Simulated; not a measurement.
Consider RbCl (Fm-3m), space group Fm-3m.

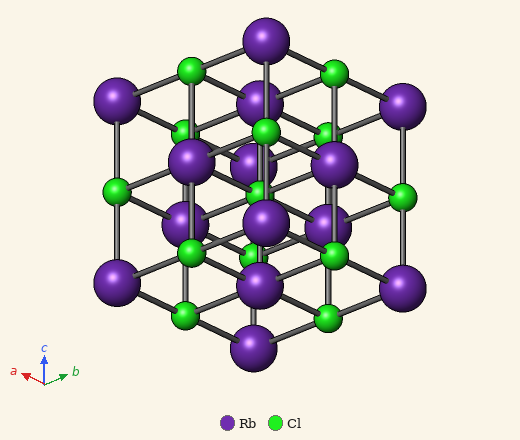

The structure (rubidium purple, chlorine green). Some periodic images of atoms are drawn too.

The structure is cubic, space group Fm-3m (No. 225). The conventional cell has a = 6.698 Å, b = 6.698 Å, c = 6.698 Å, α = 90.00°, β = 90.00°, γ = 90.00°. Nearest to Rb lie 6 Cl at 3.35 Å. Nearest to Cl lie 6 Rb at 3.35 Å. Farther neighbours and most contacts between anions are not listed.

```xyz
2
Lattice="0.0000 3.3491 3.3491 3.3491 0.0000 3.3491 3.3491 3.3491 0.0000" Properties=species:S:1:pos:R:3 pbc="T T T"
Rb    0.0000    0.0000    0.0000
Cl    3.3491    3.3491    3.3491
```

Level of theory: DFT PBE, scalar-relativistic, plane waves, PAW. Run with cutoff 420 eV, 8×8×8 k-mesh, fixed occupations.

The database entry behind the starting cell differs from later determinations by our own check (about 0.5 % short), so it need not match the best structure at ambient conditions.

What does the calculation give for the static dielectric tensor (ions relaxed, fixed cell)?

Cubic symmetry reduces a second-rank tensor to one number. Polar modes add to the electronic screening, so the static value lies above ε∞ (2.28 on average), here by 3.44. The static dielectric tensor (ions relaxed, fixed cell) is isotropic, 5.72.

Static dielectric tensor (ions relaxed, fixed cell):

```
5.72 0.00 0.00
0.00 5.72 0.00
0.00 0.00 5.72
```

Cost of the run (DFPT phonons, PBE, RbCl, 2 atoms, k-mesh 8×8×8, cutoff 420 eV): 7.1 s of wall time on 4 threads of Arm Neoverse V1, shared host.

[Logs are printed without paths, hosts, clocks, repeated set-up lines and the standing remarks that a program may print on its own settings, such as how far it seeks lower states.]

[Hosts, paths, dates, database ids (printed as entryN), source tags and the programs' standing remarks are cut or masked in the printed files.]
